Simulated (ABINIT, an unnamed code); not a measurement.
Two runs on SiC (F-43m).

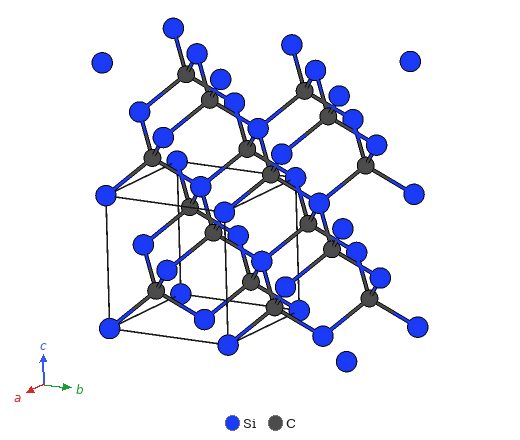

The structure (silicon blue, carbon dark grey). Bonds to atoms that aren't drawn are left out. 1×2×2 conventional cells are drawn. Some periodic images of atoms are drawn too.

The structure is cubic, space group F-43m (No. 216). Conventional cell: a = 4.358 Å, b = 4.358 Å, c = 4.358 Å, α = 90.00°, β = 90.00°, γ = 90.00°. Si has 4 C at 1.89 Å nearest. C has 4 Si at 1.89 Å nearest. Farther neighbours are not listed.

```xyz
2
Lattice="0.0000 2.1790 2.1790 2.1790 0.0000 2.1790 2.1790 2.1790 0.0000" Properties=species:S:1:pos:R:3 pbc="T T T"
Si    0.0000    0.0000    0.0000
C     1.0895    1.0895    1.0895
```

The cell and positions come from the Crystallography Open Database and are kept as given unless a step says otherwise.

The first (ABINIT, G0W0 on PBE, norm-conserving files, 8×8×8 mesh, 157 bands, screening to 283 eV, Godby-Needs plasmon pole) moved the gap on the mesh from 1.36 eV to 2.13 eV.

Q: What gap does the second give (ABINIT, G0W0 on PBE, norm-conserving files, 8×8×8 mesh, 157 bands, screening to 283 eV, contour deformation)?

2.20 eV, that is +0.06 eV from the first. These two treatments agree here; that need not hold for other pole counts or grids.

In the G0W0 run levels were corrected at 2 k points alone, so a gap called «on the mesh» is the least over those, and an edge elsewhere would be missed.

Wall times in the study that this comes from, which may hold more runs than are used here (ABINIT, PBE, SiC, 2 atoms, k-mesh 8×8×8, cutoff 37 Ha), all on 8 MPI ranks of Intel Xeon at 2.80GHz (Skylake/Cascade Lake), shared host:

| run | bands | screening cutoff | frequencies | wall time |
| --- | --- | --- | --- | --- |
| SCF | – | – | – | 5.3 s |
| states at fixed density | 387 | – | – | 13 s |
| screening | 157 | 10.4 Ha | plasmon pole | 2.9 min |
| G0W0 self-energy | 157 | 10.4 Ha | plasmon pole | 25 s |
| screening | 157 | 10.4 Ha | – | 7.9 min |
| G0W0 self-energy | 157 | 10.4 Ha | contour deformation | 26 s |

Each time is that of one step. Some steps read the files of earlier runs, which need not all be listed here.

[Paths, hosts, dates, memory and timing lines, banners, echoed tables and standing remarks are left out of the program output.]

[Logs are printed without paths, hosts, clocks, repeated set-up lines and the standing remarks that a program may print on its own settings, such as how far it seeks lower states.]

[Runs of the session that timed out or met a known fault of the program may be left out.]

[Hosts, paths, dates, database ids (printed as entryN), source tags and the programs' standing remarks are cut or masked in the printed files.]

[G0W0 gaps are taken among the corrected bands and points alone; a level outside them can change the order at an edge.]

[Where the unnamed code stands beside ABINIT at settings called matched, ABINIT's density can come from a denser mesh and the files from another edition; pairs whose starting gaps differed by over 0.03 eV were left out, so agreement reads better than it is.]
